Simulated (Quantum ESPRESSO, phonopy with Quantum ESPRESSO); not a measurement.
# RbCl (Pm-3m): a worked LO-TO splitting

Aim: work out the LO frequency and the static dielectric constant of RbCl (Pm-3m) from one linear-response run, then check them.

Main program and level: Quantum ESPRESSO 7.5; DFT LDA, scalar-relativistic, plane waves, GBRV ultrasoft pseudopotentials.

### 1. Set-up

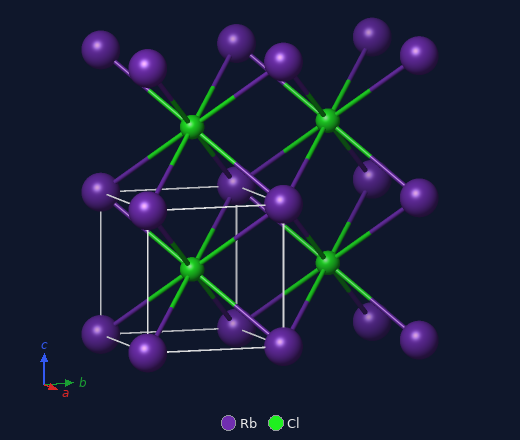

The starting structure, seen slightly off an axis (rubidium purple, chlorine green). 1×2×2 cells are drawn. Some periodic images of atoms are drawn too.

Structure file:

```cif
data_structure
_symmetry_space_group_name_H-M 'Pm-3m'
_symmetry_Int_Tables_number 221
_cell_length_a 3.7829
_cell_length_b 3.7829
_cell_length_c 3.7829
_cell_angle_alpha 90.000
_cell_angle_beta 90.000
_cell_angle_gamma 90.000
_cell_volume 54.14
loop_
_atom_site_label
_atom_site_type_symbol
_atom_site_symmetry_multiplicity
_atom_site_Wyckoff_symbol
_atom_site_fract_x
_atom_site_fract_y
_atom_site_fract_z
_atom_site_occupancy
Rb1 Rb 1 a 0.00000 0.00000 0.00000 1
Cl1 Cl 1 b 0.50000 0.50000 0.50000 1
```

This is the cell after its relaxation at this level of theory, not the database cell from which that began.

### 2. What the response run gave

A linear-response run on the relaxed cell, with the response to an electric field; only its zone-centre results are used. Cutoff 40 Ry, k mesh 6×6×6.

Output:

```text
[banners, grids, parts of the stress and lines that vanish by symmetry left out]
Program PHONON v.7.5
     Reading xml data from directory:

[...]
Exchange-correlation= PZ
                           (   1   1   0   0   0   0   0)
[...]
(   4 q-points):
[...]
kinetic-energy cut-off    =      40.0000  Ry
     charge density cut-off    =     240.0000  Ry
     convergence threshold     =      1.0E-18
[...]
Exchange-correlation= PZ
                           (   1   1   0   0   0   0   0)
[...]
q = (   0.0000000   0.0000000   0.0000000 )
     49 Sym.Ops. (with q -> -q+G )
     G cutoff =  310.6766  (  22983 G-vectors)     FFT grid: ( 36, 36, 36)
     G cutoff =  207.1178  (  12533 G-vectors)  smooth grid: ( 30, 30, 30)
     number of k points=    20
[...]
Mode symmetry, O_h (m-3m)  point group:
[...]
Dielectric constant
[...]
End of electric fields calculation
          Dielectric constant in cartesian axis
          (       2.913309582       0.000000000       0.000000000 )
          (       0.000000000       2.913309582       0.000000000 )
          (       0.000000000       0.000000000       2.913309582 )
          Effective charges (d Force / dE) in cartesian axis without acoustic sum rule applied (asr)
           atom    1  Rb    Mean Z*:        1.23314
      Ex  (        1.23314        0.00000        0.00000 )
      Ey  (        0.00000        1.23314        0.00000 )
      Ez  (        0.00000        0.00000        1.23314 )
           atom    2  Cl    Mean Z*:       -1.23685
      Ex  (       -1.23685        0.00000        0.00000 )
      Ey  (        0.00000       -1.23685        0.00000 )
      Ez  (        0.00000        0.00000       -1.23685 )
          Effective charges Sum: Mean:       -0.00370
[...]
Effective charges (d Force / dE) in cartesian axis with asr applied:
           atom    1  Rb    Mean Z*:        1.23500
[...]
atom    2  Cl    Mean Z*:       -1.23500
[...]
Representation #   1 modes #   1   2   3
[...]
End of self-consistent calculation
     Convergence has been achieved
     Representation #   2 modes #   4   5   6
[...]
End of self-consistent calculation
     Convergence has been achieved
[...]
Dielectric constant in cartesian axis
          (       2.913309582       0.000000000       0.000000000 )
          (       0.000000000       2.913309582       0.000000000 )
          (       0.000000000       0.000000000       2.913309582 )
          Effective charges (d Force / dE) in cartesian axis without acoustic sum rule applied (asr)
[...]
End of self-consistent calculation
     Convergence has been achieved
     Representation #   3 mode #   4
[...]
Convergence has been achieved
     Representation #   4 modes #   5   6
[...]
Convergence has been achieved
[...]
q = (    0.000000000   0.000000000  -0.500000000 )
[...]
freq (    1) =       1.813696 [THz] =      60.498380 [cm-1]
     freq (    2) =       1.813696 [THz] =      60.498380 [cm-1]
     freq (    3) =       3.144797 [THz] =     104.899133 [cm-1]
     freq (    4) =       3.144797 [THz] =     104.899133 [cm-1]
     freq (    5) =       3.395101 [THz] =     113.248379 [cm-1]
     freq (    6) =       5.029562 [THz] =     167.768144 [cm-1]
[...]
Mode symmetry, D_4h(4/mmm) point group:
     freq (   1-   2) =         60.5  [cm-1]   --> E_u  X_5' M_5'
     freq (   3-   4) =        104.9  [cm-1]   --> E_g  X_5  M_5
     freq (   5-   5) =        113.2  [cm-1]   --> A_2u X_4' M_4'
     freq (   6-   6) =        167.8  [cm-1]   --> A_1g X_1  M_1
[...]
Mode symmetry, D_4h(4/mmm) point group:
[...]
Representation #   1 mode #   1
[...]
Convergence has been achieved
     Representation #   2 mode #   2
[...]
Convergence has been achieved
     Representation #   3 modes #   3   4
[...]
Convergence has been achieved
     Representation #   4 modes #   5   6
[...]
Convergence has been achieved
[...]
q = (    0.000000000  -0.500000000  -0.500000000 )
[...]
freq (    1) =       1.662744 [THz] =      55.463158 [cm-1]
     freq (    2) =       2.365790 [THz] =      78.914270 [cm-1]
     freq (    3) =       2.365790 [THz] =      78.914270 [cm-1]
     freq (    4) =       2.870254 [THz] =      95.741375 [cm-1]
     freq (    5) =       4.467377 [THz] =     149.015660 [cm-1]
     freq (    6) =       4.467377 [THz] =     149.015660 [cm-1]
[...]
Mode symmetry, D_4h(4/mmm) point group:
     freq (   1-   1) =         55.5  [cm-1]   --> A_2u X_4' M_4'
     freq (   2-   3) =         78.9  [cm-1]   --> E_u  X_5' M_5'
     freq (   4-   4) =         95.7  [cm-1]   --> B_1u X_2' M_2'
     freq (   5-   6) =        149.0  [cm-1]   --> E_u  X_5' M_5'
[...]
Mode symmetry, O_h (m-3m)  point group:
[...]
Representation #   1 modes #   1   2   3
[...]
End of self-consistent calculation
     Convergence has been achieved
     Representation #   2 modes #   4   5   6
[...]
End of self-consistent calculation
     Convergence has been achieved
[...]
q = (   -0.500000000  -0.500000000  -0.500000000 )
[...]
freq (    1) =       2.589780 [THz] =      86.385773 [cm-1]
     freq (    2) =       2.589780 [THz] =      86.385773 [cm-1]
     freq (    3) =       2.589780 [THz] =      86.385773 [cm-1]
     freq (    4) =       4.332365 [THz] =     144.512138 [cm-1]
     freq (    5) =       4.332365 [THz] =     144.512138 [cm-1]
     freq (    6) =       4.332365 [THz] =     144.512138 [cm-1]
[...]
Mode symmetry, O_h (m-3m)  point group:
     freq (   1-   3) =         86.4  [cm-1]   --> T_1u G_15  G_4-
     freq (   4-   6) =        144.5  [cm-1]   --> T_2g G_25' G_5+

   JOB DONE.
```

```
                       quantity   value
             cell volume Ω (Å³)  54.136
                 mass of Rb (u)  85.468
                 mass of Cl (u)  35.450
     Born charge of Rb, raw (e)   1.233
     Born charge of Cl, raw (e)  -1.237
                             ε∞   2.913
ω(TO) after the sum rule (cm⁻¹)   120.6
```

### 3. The calculation

The charges must sum to zero over the cell; taking off their mean, -0.002 e, leaves Z* = 1.235 e on Rb. In the polar mode Rb moves against Cl, so the reduced mass is μ = 85.47 × 35.45 / 120.92 = 25.057 u.

A longitudinal wave builds up a field that adds to the restoring force: ω(LO)² = ω(TO)² + 4π Z*² / (μ Ω ε∞), in Hartree atomic units. With μ = 45676 electron masses and Ω = 365.33 bohr³ the second term is 3.9423e-07 Ha², or 18990 cm⁻² (1 Ha = 219474.6 cm⁻¹).

So ω(LO) = √(14537 + 18990) = 183.1 cm⁻¹, and by the Lyddane-Sachs-Teller relation ε₀ = ε∞ (ω(LO)/ω(TO))² = 6.72.

### 4. Check against the program

The analysis program adds the same non-analytic term to the full matrix, here for q along (1 0 0).

Output:

```text
[banner, memory and clock lines left out]
Program DYNMAT v.7.5

     Reading Dynamical Matrix from file x.dyn1
     ...Force constants read
     ...epsilon and Z* read

     Polarizability (A^3 units)
     multiply by 0.610586 for Clausius-Mossotti correction
         8.242603    0.000000    0.000000
         0.000000    8.242603    0.000000
         0.000000    0.000000    8.242603

     IR activities are in (D/A)^2/amu units

# mode   [cm-1]    [THz]      IR
    1     -0.00   -0.0000    0.0000
    2     -0.00   -0.0000    0.0000
    3      0.00    0.0000    0.0000
    4    120.57    3.6145    1.4043
    5    120.57    3.6145    1.4043
    6    183.11    5.4894    1.4043
```

ε₀ comes from the program's run without a direction of q.

| quantity | by hand | program |
| --- | --- | --- |
| ω(LO) (cm⁻¹) | 183.1 | 183.1 |
| ε₀ | 6.72 | 6.72 |

### 5. What came out

```json
{
  "TO mode": "120.6 cm⁻¹",
  "LO mode": "183.1 cm⁻¹",
  "static dielectric constant": "6.719"
}
```

The LO mode of RbCl (Pm-3m) lies at 183 cm⁻¹, 63 cm⁻¹ above the TO mode; the formula meets the program within 0.1 cm⁻¹, as it must for a cubic crystal with one polar mode. ω(LO)² − ω(TO)² goes with Z*²/ε∞: an error of 5 % in ε∞ would move the LO mode by 2.5 cm⁻¹, and semilocal functionals tend to overestimate ε∞. These are harmonic values at zero temperature, at the volume of this functional, for the structure held cubic; stability elsewhere in the zone is no part of this calculation.

Measured cost of this study's runs, whether or not they are used above (LDA, RbCl, 2 atoms, k-mesh 6×6×6, cutoff 40 Ry), on shared hosts:

| program | run | q-mesh | hardware | runs | wall time |
| --- | --- | --- | --- | --- | --- |
| Quantum ESPRESSO's pw.x | SCF | – | 4 MPI ranks of Arm Neoverse V1 | 1 | 3.2 s |
| Quantum ESPRESSO's ph.x | phonons by linear response | 2×2×2 | 4 MPI ranks of Arm Neoverse V1 | 1 | 2.6 min |
| Quantum ESPRESSO's dynmat.x | zone-centre modes, IR and Raman | – | 1 thread of Arm Neoverse V1 | 2 | 0.45 s each |

Each time is that of one step. Some steps read the files of earlier runs, which need not all be listed here.

[Host names and launcher messages were left out of these logs when they were recorded.]

[Logs are printed without paths, hosts, clocks, repeated set-up lines and the standing remarks that a program may print on its own settings, such as how far it seeks lower states.]

[Hosts, paths, dates, database ids (printed as entryN), source tags and the programs' standing remarks are cut or masked in the printed files.]
